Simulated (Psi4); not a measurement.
**CuF (fluorocopper), step by step**

Aim: a structure relaxation (PBEh-3c/def2-mSVP), then vibrational wavenumbers, then the energy (FNO-CCSD(T)/cc-pVTZ) of CuF (fluorocopper). 

The results are computed with Psi4 1.11.

**Measured values to compare with.**

From NIST CCCBDB, for the gas: dipole moment 5.77 D.

From Huber and Herzberg, Constants of Diatomic Molecules, for the gas: bond length 1.74493 Å.

The runs below are set against these values where they give the same quantity.

### 1 The molecule

CuF has 2 atoms, charge 0, and is taken as a singlet. SMILES: `[F][Cu]`. The shape is that of a PBE0-D4/def2-TZVP optimisation. The run starts from this shape.

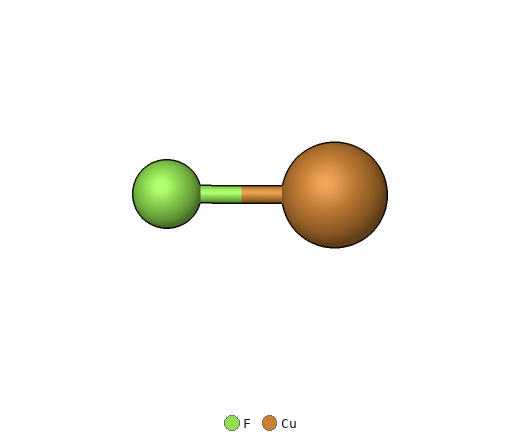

Viewed from a chosen angle; fluorine green, copper orange.

### 2 A geometry optimisation at PBEh-3c/def2-mSVP (density fitting) (run 1)

Input file job.inp:

```
memory 1.6 GB

molecule {
  0 1
  F      0.751010    -0.268940     0.377080
  Cu    -0.751010     0.268940    -0.377080
}

set geom_maxiter 60

E = opt("pbeh-3c")
```

Run with:

```sh
$ psi4 -n 1 job.inp job.out
```

job.out:

```text
[...]
  Running in c2v symmetry.
[...]
  Nuclear repulsion =   78.265944935116750
[...]
  Multiplicity = 1
[...]
  Nalpha       = 19
  Nbeta        = 19
[...]
    Number of basis functions: 46
[...]
   @DF-RKS iter   1: -1737.36579977574866   -1.40599e+00   7.61088e-02 ADIIS/DIIS
[...]
   @DF-RKS iter   8: -1739.21831168993413   -1.59162e-12   3.12335e-09 DIIS
[...]
  @DF-RKS Final Energy: -1739.21831168993413
   => Energetics <=
    Nuclear Repulsion Energy =             79.7138733745201762
    One-Electron Energy =               -2588.0043897268865294
    Two-Electron Energy =                 814.1606093361486955
    DFT Exchange-Correlation Energy =     -45.0918609228397358
    Empirical Dispersion Energy =           0.0034562491235430
    VV10 Nonlocal Energy =                  0.0000000000000000
    Total Energy =                      -1739.2183116899338984
[...]
 Multipole Moments:
 ------------------------------------------------------------------------------------
     Multipole            Electronic (a.u.)      Nuclear  (a.u.)        Total (a.u.)
 ------------------------------------------------------------------------------------
 L = 1.  Multiply by 2.5417464519 to convert [e a0] to [Debye]
 Dipole X            :          0.0000000           -0.0000000           -0.0000000
 Dipole Y            :          0.0000000            0.0000000            0.0000000
 Dipole Z            :         -2.6900550            0.6159602           -2.0740948
 Magnitude           :                                                    2.0740948
[...]
  -Total Gradient:
     Atom            X                  Y                   Z
    ------   -----------------  -----------------  -----------------
       1        0.000000000000    -0.000000000000    -0.000027409234
       2        0.000000000000    -0.000000000000    -0.000102992411
[...]
```

On the terminal:

```text
Optimizer: Optimization complete!
```

Run time: 12 s. Hardware: 1 thread of AMD EPYC 7B13 (Zen 3), shared host; peak memory 0.3 GiB.

The path in brief:

```csv
step,energy from the first frame kept (eV),largest force (eV/Å)
0,0.0000,0.6875
1,-0.0107,0.1863
2,-0.0114,0.0226
3,-0.0114,0.0053
```

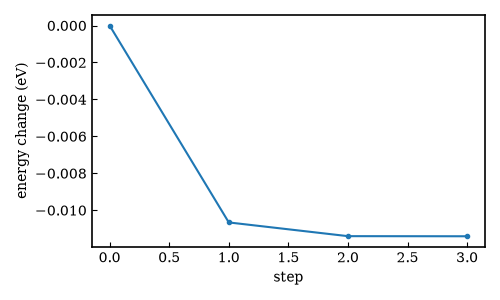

Energy along the run.

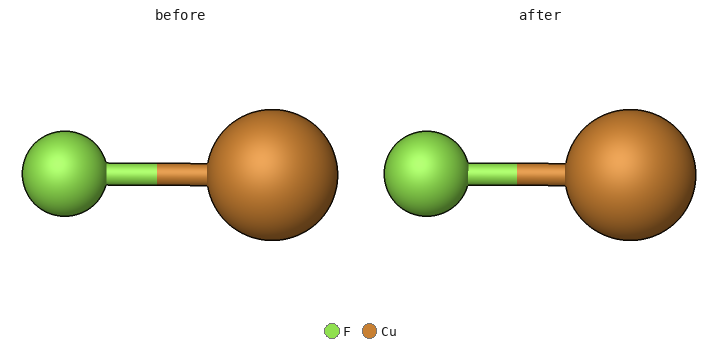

Before and after, at one scale.

After the run. Bond lengths: F1–Cu2 1.733 Å.

### 3 Vibrational wavenumbers at PBEh-3c/def2-mSVP (density fitting) (run 2)

Input file input.in:

```
memory 1600 MB

molecule mol {
  F
  Cu 1 r2

  r2 = 1.732637
}

set {
  t                          600.0
  rotational_symmetry_number 1
}

result, w = freq("pbeh-3c", return_wfn=True)
```

Run with:

```sh
$ psi4 -n 1 input.in input.out
```

input.out:

```text
[...]
  Running in c2v symmetry.
[...]
  Nuclear repulsion =   79.713899671350674
[...]
  Multiplicity = 1
[...]
  Nalpha       = 19
  Nbeta        = 19
[...]
    Number of basis functions: 46
[...]
   @DF-RKS iter   1: -1737.35659503041916   -1.35956e+00   7.63710e-02 ADIIS/DIIS
[...]
  Running in cs symmetry.
[...]
   @DF-RKS iter  13: -1739.21831169034522   -2.72848e-12   3.60831e-09 DIIS
[...]
  @DF-RKS Final Energy: -1739.21831169034522
   => Energetics <=
    Nuclear Repulsion Energy =             79.7138933020548990
    One-Electron Energy =               -2588.0044270546909502
    Two-Electron Energy =                 814.1606267322212034
    DFT Exchange-Correlation Energy =     -45.0918609170529763
    Empirical Dispersion Energy =           0.0034562471225436
    VV10 Nonlocal Energy =                  0.0000000000000000
    Total Energy =                      -1739.2183116903449900
[...]
  -Total Gradient:
     Atom            X                  Y                   Z
    ------   -----------------  -----------------  -----------------
       1        0.000000000000     0.000000011036     0.000027607386
       2        0.000000000000     0.000000041093     0.000102794548
[...]
  ==> Harmonic Vibrational Analysis <==
[...]
  Freq [cm^-1]                 661.0370
[...]
  IR activ [km/mol]            58.9602
[...]
  Total E_0, Enthalpy at 0 [K]                                                        -1739.21680574 [Eh]
[...]
  Total H, Enthalpy at  600.00 [K]                                                    -1739.20937917 [Eh]
[...]
  Total G, Gibbs energy at  600.00 [K]                                                -1739.26649998 [Eh]
[...]
```

It took 15 s on 1 thread of AMD EPYC 7B13 (Zen 3), shared host; peak memory 0.34 GiB.

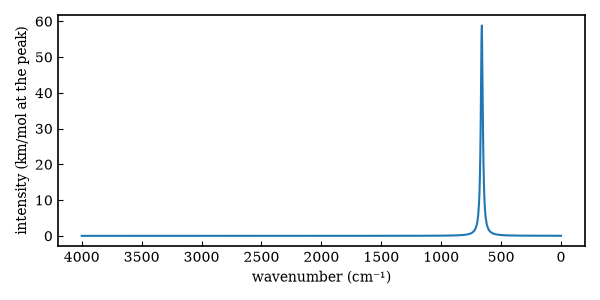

Harmonic infrared spectrum, unscaled, lines broadened by 10 cm⁻¹.

### 4 A single-point energy at FNO-CCSD(T)/cc-pVTZ (run 3)

Input file cuf.py:

```python
import psi4

psi4.set_memory(1600000000)
psi4.set_num_threads(1)
psi4.set_output_file('run.log', False)

mol = psi4.geometry("""
F      1.37960212    -0.49404244     0.69269423
Cu    -1.40724692     0.50394082    -0.70657427
units au
""")

psi4.set_options({
    'basis': 'cc-pVTZ',
    'reference': 'rhf',
    'scf_type': 'pk',
    'freeze_core': 'true',
})

e, wfn = psi4.energy("fno-ccsd(t)", molecule=mol, return_wfn=True)
print(f'total energy {e:.8f} hartree = {e * 27.211386:.5f} eV')
for k, v in sorted(psi4.core.scalar_variables().items()):
    print(f'{k:45s} {v:18.10f}')
```

Run with:

```sh
$ python cuf.py
```

run.log:

```text
[...]
  Running in c2v symmetry.
[...]
  Nuclear repulsion =   79.713887523773295
[...]
  Multiplicity = 1
[...]
  Nalpha       = 19
  Nbeta        = 19
[...]
    Number of basis functions: 98
[...]
   @RHF iter   1: -1736.21731679299364   -1.53113e+00   7.41631e-02 DIIS/ADIIS
[...]
   @RHF iter  15: -1738.44810053585843   -2.27374e-12   8.14311e-09 DIIS
[...]
  @RHF Final Energy: -1738.44810053585843
   => Energetics <=
    Nuclear Repulsion Energy =             79.7138875237732947
    One-Electron Energy =               -2589.7859363738011780
    Two-Electron Energy =                 771.6239483141694109
    Total Energy =                      -1738.4481005358584298
[...]
 Multipole Moments:
 ------------------------------------------------------------------------------------
     Multipole            Electronic (a.u.)      Nuclear  (a.u.)        Total (a.u.)
 ------------------------------------------------------------------------------------
 L = 1.  Multiply by 2.5417464519 to convert [e a0] to [Debye]
 Dipole X            :          0.0000000            0.0000000            0.0000000
 Dipole Y            :          0.0000000           -0.0000000           -0.0000000
 Dipole Z            :         -3.0208642            0.6159600           -2.4049042
 Magnitude           :                                                    2.4049042
[...]
      * MP2 total energy:                  -1739.231567646988
[...]
      * MP2 total energy:                  -1739.231567646988
[...]
      * MP3 total energy:                  -1739.121668472959
[...]
      * CCSD total energy:                 -1739.159952479972
[...]
      * CCSD(T) total energy               -1739.186730656825
[...]
```

Run time: 2.8 min. Hardware: 1 thread of AMD EPYC 7B13 (Zen 3), shared host; peak memory 1.4 GiB.

### 5 Summary of results

| quantity | value |
| --- | --- |
| run 1, PBEh-3c/def2-mSVP: total energy at the end | -1739.21831 Eh |
| run 1, PBEh-3c/def2-mSVP: dipole moment | 5.27 D |
| run 1, PBEh-3c/def2-mSVP: HOMO energy | -7.82 eV |
| run 1, PBEh-3c/def2-mSVP: LUMO energy | -1.78 eV |
| run 1, PBEh-3c/def2-mSVP: HOMO–LUMO gap | 6.05 eV |
| run 1, PBEh-3c/def2-mSVP: bond length | 1.733 Å |
| run 2, PBEh-3c/def2-mSVP: harmonic wavenumber | 661 cm⁻¹ |
| run 2, PBEh-3c/def2-mSVP: zero-point energy | 4.0 kJ/mol |
| run 2, PBEh-3c/def2-mSVP: ideal-gas entropy at 600 K (symmetry number 1 as used) | 59.7 cal/(mol K) |
| run 3, FNO-CCSD(T)/cc-pVTZ: total energy | -1739.18673 Eh |
| run 3, FNO-CCSD(T)/cc-pVTZ: HOMO energy (Hartree–Fock orbitals) | -11.72 eV |
| run 3, FNO-CCSD(T)/cc-pVTZ: LUMO energy (Hartree–Fock orbitals) | -0.19 eV |
| run 3, FNO-CCSD(T)/cc-pVTZ: HOMO–LUMO gap (Hartree–Fock orbitals) | 11.53 eV |
| run 3, FNO-CCSD(T)/cc-pVTZ: correlation energy (10 core orbitals frozen) | -738.6 mEh |
| run 3, FNO-CCSD(T)/cc-pVTZ: (T) correction | -26.78 mEh |
| run 3, FNO-CCSD(T)/cc-pVTZ: T1 diagnostic | 0.037 |

In words: The optimisation (run 1, PBEh-3c/def2-mSVP) took 4 steps and changed the energy by -0.011 eV. At PBEh-3c/def2-mSVP: Experiment gives 5.77 D for the dipole moment (NIST CCCBDB), so the computed value is 0.50 D (9 %) too low. At PBEh-3c/def2-mSVP: Experiment gives 1.745 Å for the bond length (Huber and Herzberg, Constants of Diatomic Molecules), so the computed value is 0.012 Å (0.7 %) too low. The one mode (run 2, PBEh-3c/def2-mSVP) is real, so the shape is a minimum at this level. The triples (run 3, FNO-CCSD(T)/cc-pVTZ) make up 3.6 % of the correlation energy.
